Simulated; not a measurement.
**Single-point calculation of HfSnSe4**

- system: HfSnSe4 (P-3m1, 6 atoms in the cell)
- method: DFT PBE, scalar-relativistic, plane waves, PAW, no spin polarisation

The structure was made by a generator, so it may or may not be a known phase. Figures and captions count atoms from 1; the log counts them from 0 in places.

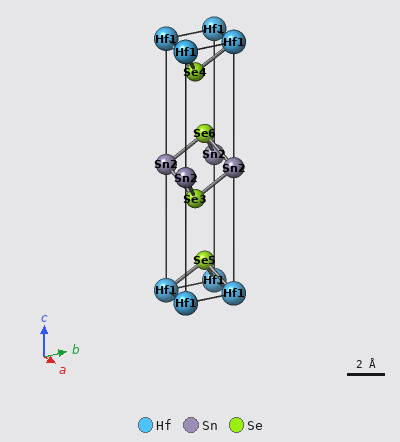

*The input geometry (ball-and-stick view of the cell of the calculation, seen slightly off an axis; atoms are numbered from 1 in the order of the input).*

Results in brief

| quantity | value |
| --- | --- |
| outcome | converged |
| space group (tolerance 0.01 Å) | P-3m1 (164) |
| electrons treated | 104 |
| free energy | −43626.9228 eV |
| Fermi energy | 7.444 eV |
| gap on the k-point mesh | 0.46 eV |
| hardware | 1 thread of AMD EPYC (Zen 5), 192 GiB of memory available, shared host |
| wall time | 16 s |
| peak memory | 0.8 GiB |

Spin–orbit coupling is left out, which matters for Hf.

Input
```yaml
crystal:
  lattice:
    - [3.8214801798, 0.0, 0.0]
    - [-1.9107400899, 3.3094989158, 0.0]
    - [0.0, 0.0, 14.1051672485]
  atoms:
    - { symbol: Hf, position: [0.0, 0.0, 0.0] }
    - { symbol: Sn, position: [0.0, 0.0, 0.5] }
    - { symbol: Se, position: [0.6666666667, 0.3333333333, 0.3858378872] }
    - { symbol: Se, position: [0.6666666667, 0.3333333333, 0.8898125472] }
    - { symbol: Se, position: [0.3333333333, 0.6666666667, 0.1101874528] }
    - { symbol: Se, position: [0.3333333333, 0.6666666667, 0.6141621128] }
basis:
  ecutwfc: 420
kpoints:
  mp_grid: { grid: [12, 12, 4] }
hamiltonian:
  xc: pbe
scf:
  occupations: { method: gaussian, width: 0.02 }
output:
  forces: false
  stress: false
  eigenvalues: true
  eigenstates:
    kpoints:
      - [0.0, 0.0, 0.492188]
      - [0.012164149, -0.006082075, 0.492188]
      - [-0.012164149, 0.006082075, 0.492188]
      - [0.0, 0.010534462, 0.492188]
      - [0.0, -0.010534462, 0.492188]
      - [0.0, 0.0, 0.537086142]
      - [0.0, 0.0, 0.447289858]
      - [0.008601352, 0.003148313, 0.492188]
      - [-0.008601352, -0.003148313, 0.492188]
      - [0.008601352, -0.004300676, 0.523935781]
      - [-0.008601352, 0.004300676, 0.460440219]
      - [0.0, 0.00744899, 0.523935781]
      - [0.0, -0.00744899, 0.460440219]
      - [0.007022975, 0.002570587, 0.518109954]
      - [-0.007022975, -0.002570587, 0.466266046]
      - [0.0, 0.5, 0.0]
      - [0.012164149, 0.493917925, 0.0]
      - [-0.012164149, 0.506082075, 0.0]
      - [0.0, 0.510534462, 0.0]
      - [0.0, 0.489465538, 0.0]
      - [0.0, 0.5, 0.044898142]
      - [0.0, 0.5, -0.044898142]
      - [0.008601352, 0.503148313, 0.0]
      - [-0.008601352, 0.496851687, 0.0]
      - [0.008601352, 0.495699324, 0.031747781]
      - [-0.008601352, 0.504300676, -0.031747781]
      - [0.0, 0.50744899, 0.031747781]
      - [0.0, 0.49255101, -0.031747781]
      - [0.007022975, 0.502570587, 0.025921954]
      - [-0.007022975, 0.497429413, -0.025921954]
    e_range: [-1.962618, 1.962618]
checkpoint:
  read: start.run
  write: ck
  compress: false
  write_wavefunctions: false
  write_every: 100000
```

Run as:
```bash
dft run input.yaml --threads 1 --pin off --max-ram 2560MiB --backend cpu --events-out ev --progress --plain --runs-dir out
```

What the program printed
```
Warning: checkpoint.read: basis.xc_grid differs: saved 2, current 1 (points along each axis for each point of the dense box; where the key is left out runs that use forces, runs that use the stress, dielectric runs by a finite field, finite-displacement phonons, runs of phonons.displacement_patterns under a GGA or a meta-GGA, phonons by method: dfpt, dielectric runs by the response, runs on support functions, runs on PAW files under a meta-GGA or a hybrid on one, runs at kind: all_electron or under a hybrid on a GGA, runs under a text's formulas of a gradient, and runs on PAW files that evaluate rPW86 or Becke's exchange or LYP's correlation can take a finer level, which can go by the root key accuracy; a number is taken as typed: the saved number, typed, holds this deck to the state's level, where the deck is accepted there); the SCF iterates at this deck's level from the saved density; a trajectory continued from that state goes on on another energy surface; basis.xc_grid: 2, typed and accepted, keeps it on the saved one
Engine: dft, x86_64-unknown-linux-gnu
Pseudopotentials: kind: paw
Pseudopotential: Hf, paw, valence charge 26, recommended cutoff 420 eV (normal), Hf.paw
Pseudopotential: Sn, paw, valence charge 14, recommended cutoff 420 eV (normal), Sn.paw
Pseudopotential: Se, paw, valence charge 16, recommended cutoff 420 eV (normal), Se.paw
Functional definition: PBE
  parameter kappa = 0.804
  parameter beta = 0.06672455060314922
  exchange = pbe_x(kappa = kappa, mu = beta*pi^2/3)
  correlation = pbe_c(beta = beta)
Crystal: 6 atoms, lattice volume = 178.391 Å³
Basis set: ecut = 420 eV, 3479 PW (Γ)
Bands: 63, of which v1, the nominal top of the filled ones, is band 52 counted from 1 (51 counted from 0)
Symmetry: 12 space group operations
Space group: P-3m1 (ITA 164), of the structure as read, at distance tolerance 5.6e-5 Å
k-points: 69 of 576
Non-local potential: Hf, projectors of the file, l = 0: 3, l = 1: 2, l = 2: 2, l = 3: 3
Non-local potential: Sn, projectors of the file, l = 0: 2, l = 1: 2, l = 2: 2, l = 3: 2
Non-local potential: Se, projectors of the file, l = 0: 2, l = 1: 2, l = 2: 3, l = 3: 1
PAW form: soft (Blöchl's): semilocal exchange-correlation on the pseudo side does not see the compensation charge
PAW one-centre angular grid: Hf, 590 points (default); XC on 64 Gauss nodes
PAW one-centre angular grid: Sn, 590 points (default); XC on 64 Gauss nodes
PAW one-centre angular grid: Se, 590 points (default); XC on 64 Gauss nodes
Initial density: read from a saved state, or passed on in memory by an earlier SCF of this step, an earlier step, the calling program or the single point that the run made first
Initial wavefunctions: pseudopotential atomic-orbital guess
Functional: x = pbe(κ = 0.804, μ = 0.2195149727645171), c = pbe(β = 0.06672455060314922)
iter 1 solved again at ethr=3.99e-8 eV; its pass at ethr=3.10e-3 eV (dr2=4.15e-5 eV) is discarded
SCF iter   1: F=—  HF=-43626.922812 eV  |F-HF|=—  |Δ(HF+E_count)|=         —  Δρ=6.12e-6  dr2=7.00e-8  ethr=3.99e-8  ⟨swp⟩=4.1  Hψ=28806  notcnv=0
preconditioner: auto → Resta (q_TF=auto, 2.494 Å⁻¹)  ε∞=3.2  [insulator: Δε(μ)=0.463 eV  Ē_g=13.966 eV  σ=0.020 eV  W_gap=1.00  n_scr=52 (ndim 8)  ℏωp=20.8 eV  f_vac=0.219  D(μ)=0.00/eV (n_scr^D=0)  ε∞_Penn≈3.2]
SCF iter   2: F=-43626.922812 eV  HF=-43626.922812 eV  |F-HF|=6.74e-8  |Δ(HF+E_count)|=   2.79e-7  Δρ=4.07e-6  dr2=3.31e-8  ethr=6.73e-11  ⟨swp⟩=5.4  Hψ=13835  notcnv=0
SCF 1 converged in 2 iterations: F = -43626.922812 eV  dr2 = 3.31e-8
  greatest PAW one-centre occupation: 1.000 electrons in one spin orbital (limit 2), on the Se atom at site 5 (counted from 0), in its partial waves of l = 2
NSCF: frozen V_eff on 30 k-points
SCF converged after 2 iterations
Free energy (F): -43626.922812 eV
Harris-Foulkes:  -43626.922812 eV  (|F-HF|=6.74e-8)
Internal energy: -43626.922812 eV  (E = F + TS)
E sigma→0 (E₀):  -43626.922812 eV
Fermi energy:    7.443768 eV
--- Per-component energies (eV) ---
  E_band       = -1986.242117
  E_kinetic    = 1079.543130
  E_local      = -22625.819520  (includes V_loc(G=0)·N_el)
  E_nonlocal   = -3659.055642
  E_hartree    = 11015.124121
  E_xc         = -1096.681195
  E_vxc        = -751.626803  (∫ρ·V_xc dr)
  E_paw        = -18711.877736  (= ΣΔE_a)
  E_vpaw       = 1940.475809  (= ΣTr[D̂ρ^β])
  E_aug_tail   = -0.002395  (compensation charges beyond the density's cutoff)
  E_ewald      = -9628.153576
  E_smearing   = -0.000000  (= −TS)
  E_closure    = -0.000000  (closes the sum)
  Σ components = -43626.922812   (vs F -43626.922812, Δ=0.00e0)
--- Band table (eV; the first three rows and the last of 69) ---
  k-point 0: bands = ["-55.3586", "-39.7494", "-39.7494", "-39.7493", "-39.7493", "-39.7280", "-39.7280", "-39.7277", "-39.7277", "-39.7194", "-39.7193", "-39.5092", "-39.5092", "-39.5088", "-39.5088", "-39.5025", "-39.5025", "-39.5021", "-39.5021", "-39.4992", "-39.4991", "-23.9928", "-23.9280", "-23.9280", "-14.2066", "-14.2066", "-14.1676", "-14.1580", "-14.1580", "-6.5395", "-5.8695", "-5.4261", "-5.3338", "-5.3086", "-5.3086", "-5.3037", "-5.3037", "-5.3017", "-5.2584", "-4.6943", "1.2373", "3.0378", "4.7543", "4.7543", "5.4731", "6.5177", "6.5177", "6.5415", "6.8992", "6.8992", "7.2116", "7.2116", "8.5089", "8.7458", "8.7458", "9.2840", "10.1153", "11.5913", "11.5913", "11.9905", "12.2285", "12.2285", "12.4862"]
  k-point 1: bands = ["-55.3586", "-39.7494", "-39.7494", "-39.7493", "-39.7493", "-39.7280", "-39.7280", "-39.7277", "-39.7277", "-39.7194", "-39.7193", "-39.5092", "-39.5092", "-39.5088", "-39.5088", "-39.5025", "-39.5025", "-39.5021", "-39.5021", "-39.4992", "-39.4991", "-23.9928", "-23.9280", "-23.9280", "-14.2066", "-14.2066", "-14.1676", "-14.1580", "-14.1580", "-6.5394", "-5.8706", "-5.4255", "-5.3338", "-5.3086", "-5.3086", "-5.3037", "-5.3037", "-5.3017", "-5.2571", "-4.6954", "1.2415", "3.0197", "4.7543", "4.7543", "5.5859", "6.3895", "6.5178", "6.5178", "6.8988", "6.8988", "7.2119", "7.2119", "8.6007", "8.7458", "8.7458", "9.2632", "10.1089", "11.5900", "11.5900", "11.9876", "12.2303", "12.2303", "12.4856"]
  k-point 2: bands = ["-55.3586", "-39.7494", "-39.7494", "-39.7493", "-39.7493", "-39.7280", "-39.7280", "-39.7277", "-39.7277", "-39.7194", "-39.7193", "-39.5092", "-39.5092", "-39.5088", "-39.5088", "-39.5025", "-39.5025", "-39.5021", "-39.5021", "-39.4992", "-39.4991", "-23.9928", "-23.9280", "-23.9280", "-14.2066", "-14.2066", "-14.1676", "-14.1580", "-14.1580", "-6.5392", "-5.8716", "-5.4249", "-5.3338", "-5.3086", "-5.3086", "-5.3038", "-5.3038", "-5.3017", "-5.2557", "-4.6966", "1.2457", "3.0019", "4.7543", "4.7543", "5.7568", "6.1837", "6.5179", "6.5179", "6.8985", "6.8985", "7.2122", "7.2122", "8.6943", "8.7458", "8.7458", "9.2362", "10.1021", "11.5886", "11.5886", "11.9847", "12.2322", "12.2322", "12.4850"]
  k-point 68: bands = ["-55.3554", "-39.7491", "-39.7490", "-39.7490", "-39.7490", "-39.7281", "-39.7279", "-39.7279", "-39.7278", "-39.7191", "-39.7191", "-39.5089", "-39.5087", "-39.5087", "-39.5084", "-39.5024", "-39.5024", "-39.5024", "-39.5021", "-39.4987", "-39.4987", "-24.0023", "-24.0023", "-23.9671", "-14.2166", "-14.2166", "-14.1615", "-14.1615", "-14.1378", "-5.3497", "-5.3497", "-5.3268", "-5.3169", "-5.3121", "-5.3121", "-5.2966", "-4.6828", "-4.6828", "-4.6220", "-4.6220", "-0.1067", "3.3103", "3.3125", "3.3125", "3.6825", "3.7653", "3.7653", "5.1883", "5.2213", "5.2213", "6.0454", "6.0454", "8.6917", "9.3595", "10.1229", "10.1229", "11.8156", "11.8156", "12.4991", "12.4991", "13.2772", "14.1013", "14.8443"]
```

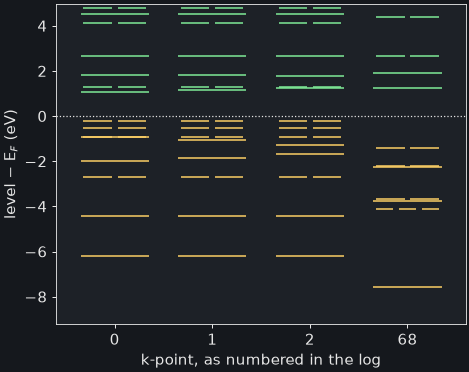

*Kohn–Sham levels near the Fermi level (dotted) at the few k-points that the log prints; levels within 0.02 eV of each other stand side by side.*

Among these points the highest filled and lowest empty levels are 1.30 eV apart; the gap on the full mesh, 0.46 eV, has an edge at a point that isn't printed.
